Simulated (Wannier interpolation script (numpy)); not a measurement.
# Spin Hall conductivity of Nb as the cell is strained

Nb in the cubic space group Im3̄m, with a = 3.328 Å. The run is a PBE calculation with spin–orbit coupling in Quantum ESPRESSO; Wannier functions (6 × 6 × 6 k-points) carry it to the 132 × 132 × 132 points of the sum, with Fermi occupations at 300 K. Here σ^z_xy means spin along z carried along x by a field along y, in units of (ħ/e) S/cm; papers that use ħ/2e print twice the number. The other runs stretch or squeeze this cell along z and keep its volume.

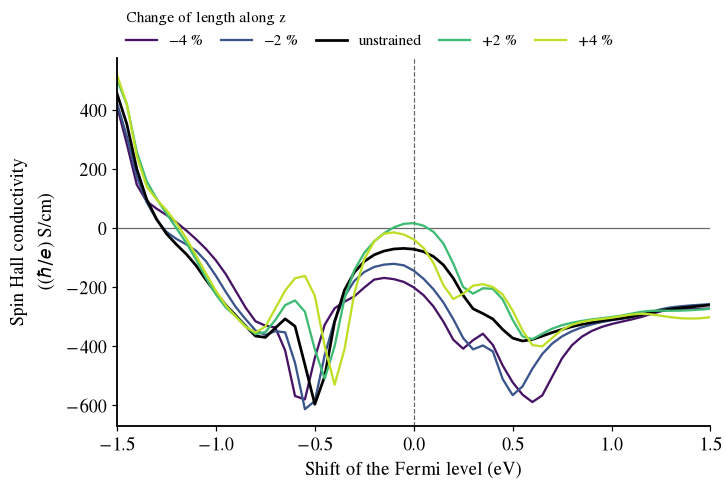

| change of length along z | spin Hall conductivity σ^z_xy at the Fermi level ((ħ/e) S/cm) |
| --- | --- |
| −4 % | −200 |
| −2 % | −144 |
| unstrained | −71 |
| +2 % | 17 |
| +4 % | −38 |

At the Fermi level the spin Hall conductivity σ^z_xy goes from −200 to −38 (ħ/e) S/cm from the first run of the table to the last, though not steadily. Each curve has its own Fermi level as zero. The sum holds the intrinsic contribution only, without scattering.

Measured cost of this study's runs, whether or not they are used above (PBE, spin-orbit, Nb, 1 atom, cutoff 952.4 eV), on shared hosts:

| program | run | k-mesh | hardware | runs | wall time |
| --- | --- | --- | --- | --- | --- |
| Quantum ESPRESSO's pw.x | SCF | 9×9×9 | 8 MPI ranks of Arm Neoverse V1 | 5 | 5.8 to 11 s each |
| Quantum ESPRESSO's pw.x | states at fixed density | 6×6×6 | 8 MPI ranks of Arm Neoverse V1 | 5 | 39 to 41 s each |
| Wannier interpolation script | sums over meshes up to 132×132×132 | 6×6×6 | 8 threads of Arm Neoverse V1 | 5 | 18 to 30 s each |

Each time is that of one step. Some steps read the files of earlier runs, which need not all be listed here.
